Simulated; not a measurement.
Single-point calculation of Hf₃N₂

Hf₃N₂ (P1, 5 atoms in the cell), computed with DFT PBEsol, scalar-relativistic, plane waves, PAW, no spin polarisation.

The structure derives from a Materials Project entry. It belongs to a series of runs on one base structure; here: all atoms moved at random, sigma 0.02 A a component, cell strained at random, sigma 0.01. Figures and captions count atoms from 1; the log counts them from 0 in places.

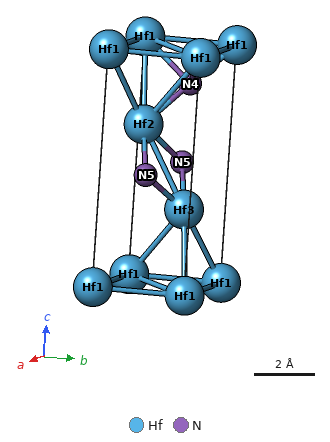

Figure 1. The input geometry (ball-and-stick view of the reduced cell, seen slightly off an axis; atoms are numbered from 1 in the order of the input). An atom can appear more than once, as a periodic image. Near neighbours in the periodic cell (some may lie outside the picture): Hf has 12 Hf at 3.12 to 3.26 Å and 3 N at 2.18 to 2.28 Å; Hf has 12 Hf at 3.14 to 3.26 Å and 6 N at 2.24 to 2.31 Å; N has 6 Hf at 2.18 to 2.31 Å.

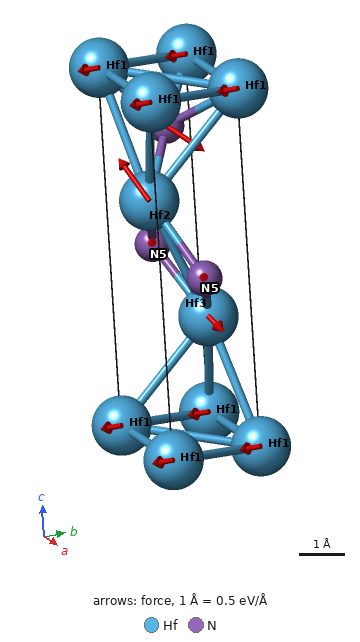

Figure 2. Forces on the atoms as red arrows (ball-and-stick view of the reduced cell, seen slightly off an axis; atoms are numbered from 1 in the order of the input). The largest act on Hf2 (0.62 eV/Å); N4 (0.54 eV/Å); Hf1 (0.31 eV/Å); Hf3 (0.30 eV/Å). The geometry is not a stationary point of this energy.

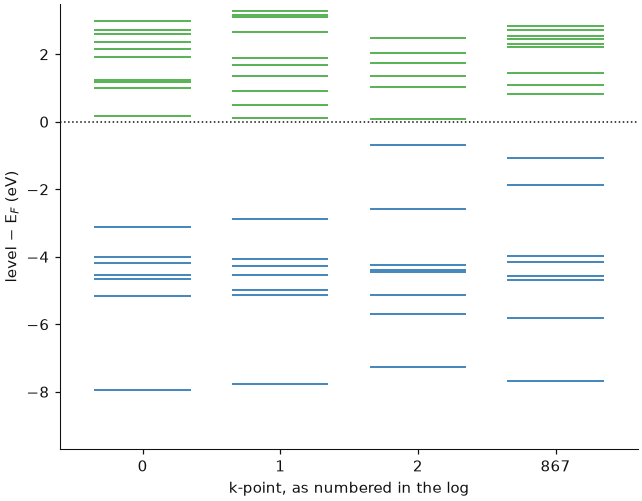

Figure 3. Kohn–Sham levels near the Fermi level (dotted) at the few k-points that the log prints; levels within 0.02 eV of each other stand side by side. The system is metallic on the full mesh.

The input and output of the run follow.

## Input file
```yaml
crystal:
  lattice:
    - [1.486356857, 0.9790038825, 7.8793219464]
    - [-1.6587669557, 0.9604786332, 7.9161409002]
    - [-0.1022483858, -1.7623886923, 7.877171927]
  atoms:
    - { symbol: Hf, position: [0.989834214, 1.0054075893, 1.001142858] }
    - { symbol: Hf, position: [0.7708605093, 0.7723153045, 0.7899649062] }
    - { symbol: Hf, position: [0.2348073109, 0.2172689282, 0.2155328834] }
    - { symbol: "N", position: [0.3892080647, 0.3935648443, 0.3784001047] }
    - { symbol: "N", position: [0.504189901, 0.5003433337, 0.5038592477] }
basis:
  ecutwfc: 420
kpoints:
  mp_grid: { grid: [12, 12, 12] }
hamiltonian:
  xc: pbesol
scf:
  occupations: { method: gaussian, width: 0.15 }
output:
  forces: true
  stress: true
  eigenvalues: true
```

Launched with:
```bash
dft run input.yaml --threads 2 --pin off --max-ram 5120MiB --backend cpu --events-out ev --progress --plain --runs-dir out
```

## The program's output
```
basis.fft_grid_basis auto: the FFT boxes are laid along the combinations [[1, -1, 0], [0, 1, -1], [0, 0, 1]] of the cell's own vectors, 3.145, 3.137 and 8.073 Å long. The dense box has 24×24×54 points. Along the cell's own vectors, as sized, it would have 54×60×54, 5.62 times as many. basis.fft_grid_basis: typed keeps the cell's own vectors: state it where this run's energies or levels are differenced outside the engine with another run's, or held beside a run that keeps those vectors.
Engine: dft, x86_64-unknown-linux-gnu
Pseudopotentials: kind: paw
Pseudopotential: Hf, paw, valence charge 26, recommended cutoff 420 eV (normal), Hf.paw
Pseudopotential: N, paw, valence charge 5, recommended cutoff 420 eV (normal), N.paw
Functional definition: PBEsol
  exchange = pbesol_x
  correlation = pbesol_c
Crystal: 5 atoms, lattice volume = 67.790 Å³
Basis set: ecut = 420 eV, 1319 PW (Γ), FFT grids on a1−a2, a2−a3, a3, exchange–correlation on 48×48×108 points (8 copies of the dense FFT grid, shifted against one another)
Bands: 53, of which v1, the nominal top of the filled ones, is band 44 counted from 1 (43 counted from 0)
Symmetry: 1 space group operations
Space group: P1 (ITA 1), of the structure as read, at distance tolerance 4.1e-5 Å
k-points: 868 of 1728 (time reversal used)
Non-local potential: Hf, projectors of the file, l = 0: 3, l = 1: 2, l = 2: 2, l = 3: 3
Non-local potential: N, projectors of the file, l = 0: 2, l = 1: 2, l = 2: 1
PAW form: soft (Blöchl's): semilocal exchange-correlation on the pseudo side does not see the compensation charge
PAW frozen core: Hf, regenerated for the run's functional, and the local potential with it (the file was generated under x = pbe(κ = 0.804, μ = 0.2195149727645171), c = pbe(β = 0.06672455060314922))
PAW frozen core: N, regenerated for the run's functional, and the local potential with it (the file was generated under x = pbe(κ = 0.804, μ = 0.2195149727645171), c = pbe(β = 0.06672455060314922))
PAW one-centre angular grid: Hf, 590 points (default); XC on 64 Gauss nodes
PAW one-centre angular grid: N, 110 points (default); XC on 64 Gauss nodes
Initial density: superposition of atomic densities (neutral atoms: chi_scale 0, normalization atom), corrected by the library's trained network
Initial wavefunctions: pseudopotential atomic-orbital guess
Functional: x = pbesol(κ = 0.804, μ = 0.12345679012345678), c = pbesol(β = 0.046)
SCF iter   1: F=—  HF=-47558.430447 eV  |F-HF|=—  |Δ(HF+E_count)|=         —  Δρ=9.22e-3  dr2=1.53e-1  ethr=1.77e-3  ⟨swp⟩=4.4  Hψ=134188  notcnv=0  defer=9
preconditioner: auto → Kerker (q_TF=auto, 2.850 Å⁻¹)  [metal: Δε(μ)=0.000 eV  Ē_g=17.847 eV  σ=0.150 eV  W_gap=0.00  n_scr=30 (ndim 8)  ℏωp=40.8 eV  f_vac=0.000  D(μ)=2.45/eV (n_scr^D=24)]
SCF iter   2: F=—  HF=-47558.416435 eV  |F-HF|=—  |Δ(HF+E_count)|=   1.40e-2  Δρ=4.34e-3  dr2=4.07e-2  ethr=1.73e-4  ⟨swp⟩=1.0  Hψ=52949  notcnv=0  defer=17
SCF iter   3: F=—  HF=-47558.412014 eV  |F-HF|=—  |Δ(HF+E_count)|=   4.42e-3  Δρ=1.68e-3  dr2=6.20e-3  ethr=4.62e-5  ⟨swp⟩=1.9  Hψ=44496  notcnv=0  defer=17
SCF iter   4: F=—  HF=-47558.411200 eV  |F-HF|=—  |Δ(HF+E_count)|=   8.14e-4  Δρ=8.02e-4  dr2=5.57e-4  ethr=7.05e-6  ⟨swp⟩=2.0  Hψ=66005  notcnv=0  defer=17
SCF iter   5: F=—  HF=-47558.410708 eV  |F-HF|=—  |Δ(HF+E_count)|=   4.92e-4  Δρ=4.04e-4  dr2=1.18e-4  ethr=6.32e-7  ⟨swp⟩=2.0  Hψ=75055  notcnv=0  defer=17
SCF iter   6: F=—  HF=-47558.410684 eV  |F-HF|=—  |Δ(HF+E_count)|=   2.40e-5  Δρ=1.03e-4  dr2=8.38e-6  ethr=1.34e-7  ⟨swp⟩=2.0  Hψ=81103  notcnv=0  defer=17
SCF iter   7: F=—  HF=-47558.410678 eV  |F-HF|=—  |Δ(HF+E_count)|=   6.47e-6  Δρ=4.95e-5  dr2=2.94e-6  ethr=9.52e-9  ⟨swp⟩=2.1  Hψ=82288  notcnv=0  defer=61
SCF iter   8: F=—  HF=-47558.410677 eV  |F-HF|=—  |Δ(HF+E_count)|=   8.09e-7  Δρ=2.27e-5  dr2=4.70e-7  ethr=3.34e-9  ⟨swp⟩=2.1  Hψ=81667  notcnv=0  defer=71
SCF iter   9: F=-47558.410676 eV  HF=-47558.410676 eV  |F-HF|=4.53e-8  |Δ(HF+E_count)|=   6.09e-7  Δρ=7.78e-6  dr2=7.02e-8  ethr=1.14e-10  ⟨swp⟩=10.9  Hψ=243897  notcnv=0
SCF 1 converged in 9 iterations: F = -47558.410676 eV  dr2 = 7.02e-8
  greatest PAW one-centre occupation: 0.998 electrons in one spin orbital (limit 2), on the Hf atom at site 2 (counted from 0), in its partial waves of l = 0
SCF converged after 9 iterations
Free energy (F): -47558.410676 eV
Harris-Foulkes:  -47558.410676 eV  (|F-HF|=4.53e-8)
Internal energy: -47558.380767 eV  (E = F + TS)
E sigma→0 (E₀):  -47558.395722 eV
Entropy (-TS):   -0.029909 eV (-5.982 meV/atom)
Fermi energy:    22.107048 eV
--- Per-component energies (eV) ---
  E_band       = 398.814184
  E_kinetic    = 1538.863872
  E_local      = -14593.253862  (includes V_loc(G=0)·N_el)
  E_nonlocal   = -3623.624217
  E_hartree    = 6906.075900
  E_xc         = -1015.779643
  E_vxc        = -954.979146  (∫ρ·V_xc dr)
  E_paw        = -20667.162767  (= ΣΔE_a)
  E_vpaw       = 4219.655728  (= ΣTr[D̂ρ^β])
  E_aug_tail   = 0.000182  (compensation charges beyond the density's cutoff)
  E_ewald      = -16107.309703
  E_core_change = 3.809472  (= ΣΔE_core)
  E_smearing   = -0.029909  (= −TS)
  E_closure    = -0.000000  (closes the sum)
  Σ components = -47558.410676   (vs F -47558.410676, Δ=0.00e0)
--- Forces (eV/Å), atoms counted from 1 ---
  atom   1  Hf     0.00405184     0.29166899     0.11425408
  atom   2  Hf     0.00785990     0.49283958    -0.37498836
  atom   3  Hf     0.04028172    -0.26994622     0.11587269
  atom   4  N     -0.12830436    -0.48325101     0.19497819
  atom   5  N      0.07611894    -0.03131687    -0.05017461
  max |Σ_I F_I| component: 5.80e-5 eV/Å
--- Stress (GPa, compression-positive) ---
        2.249609      -0.948719       1.215107
       -0.948719       1.536261      -1.372105
        1.215107      -1.372105      -0.045538
  P = ⅓ Tr σ = 1.2468 GPa (12.468 kbar)
--- Band table (eV; the first three rows and the last of 868) ---
  k-point 0: bands = ["-40.0590", "-39.5569", "-39.5273", "-9.1394", "-8.5975", "-8.4926", "-8.4757", "-8.0576", "-7.9840", "-7.9750", "-7.9319", "-7.9140", "5.6367", "7.0806", "9.9898", "9.9984", "10.0017", "10.0250", "10.0481", "10.0520", "10.0932", "10.4774", "10.5127", "10.5138", "10.5157", "10.5212", "10.5239", "10.5369", "10.5540", "10.5618", "10.5640", "10.5731", "10.5788", "10.5817", "10.6140", "14.1562", "16.9431", "17.4593", "17.5612", "17.9152", "18.0990", "18.9781", "22.2857", "23.1055", "23.2980", "23.3421", "24.0145", "24.2637", "24.4740", "24.6994", "24.8189", "25.0893", "26.1676"]
  k-point 1: bands = ["-40.0557", "-39.5533", "-39.5247", "-9.1257", "-8.6182", "-8.5059", "-8.4933", "-8.0775", "-8.0104", "-7.9942", "-7.9745", "-7.9333", "5.7395", "7.0772", "9.9942", "10.0005", "10.0048", "10.0290", "10.0472", "10.0497", "10.0877", "10.4819", "10.5124", "10.5165", "10.5188", "10.5228", "10.5245", "10.5396", "10.5535", "10.5601", "10.5645", "10.5723", "10.5747", "10.5806", "10.6090", "14.3434", "16.9652", "17.1098", "17.5628", "17.8256", "18.0390", "19.2319", "22.2302", "22.6064", "23.0290", "23.4533", "23.7819", "24.0020", "24.7583", "25.2019", "25.2795", "25.4034", "26.1678"]
  k-point 2: bands = ["-40.0467", "-39.5437", "-39.5174", "-9.0878", "-8.7419", "-8.5311", "-8.4845", "-8.1844", "-8.1143", "-8.0459", "-8.0257", "-7.9600", "6.0128", "7.0613", "10.0045", "10.0069", "10.0133", "10.0392", "10.0447", "10.0463", "10.0735", "10.4931", "10.5144", "10.5218", "10.5237", "10.5280", "10.5309", "10.5439", "10.5503", "10.5569", "10.5613", "10.5652", "10.5742", "10.5805", "10.5964", "14.8288", "16.4036", "16.9729", "17.6442", "17.7171", "17.8673", "19.5097", "21.4100", "22.2005", "23.1449", "23.4765", "23.8472", "24.1535", "24.5834", "25.7366", "25.9932", "26.1135", "26.3453"]
  k-point 867: bands = ["-40.0589", "-39.5578", "-39.5265", "-9.1991", "-8.4930", "-8.4768", "-8.3892", "-8.2068", "-7.9826", "-7.9744", "-7.9331", "-7.9150", "5.7219", "6.9673", "9.9920", "9.9984", "10.0022", "10.0221", "10.0481", "10.0520", "10.0932", "10.4799", "10.5063", "10.5151", "10.5168", "10.5174", "10.5227", "10.5233", "10.5604", "10.5621", "10.5717", "10.5778", "10.5787", "10.5829", "10.6140", "14.4317", "16.2984", "17.4216", "17.5381", "17.9442", "18.1425", "20.2410", "21.0274", "22.9291", "23.1961", "23.5581", "24.3079", "24.4026", "24.5607", "24.6593", "24.8340", "24.9443", "25.6515"]
```

## Results in brief

```json
{"quantity": "outcome", "value": "converged"}
{"quantity": "space group (tolerance 0.01 Å)", "value": "P1 (1)"}
{"quantity": "electrons treated", "value": "88"}
{"quantity": "free energy", "value": "−47558.4107 eV"}
{"quantity": "Fermi energy", "value": "22.107 eV"}
{"quantity": "gap on the k-point mesh", "value": "none (metallic)"}
{"quantity": "pressure", "value": "1.25 GPa"}
{"quantity": "largest force (length of the vector)", "value": "0.619 eV/Å"}
{"quantity": "hardware", "value": "2 threads of Intel Xeon (Sapphire Rapids), 16 GiB of memory available, shared host"}
{"quantity": "wall time", "value": "96 s (CPU time 3.2 min)"}
{"quantity": "peak memory", "value": "2.1 GiB"}
```

## Remarks

Spin–orbit coupling is left out, which matters for Hf.
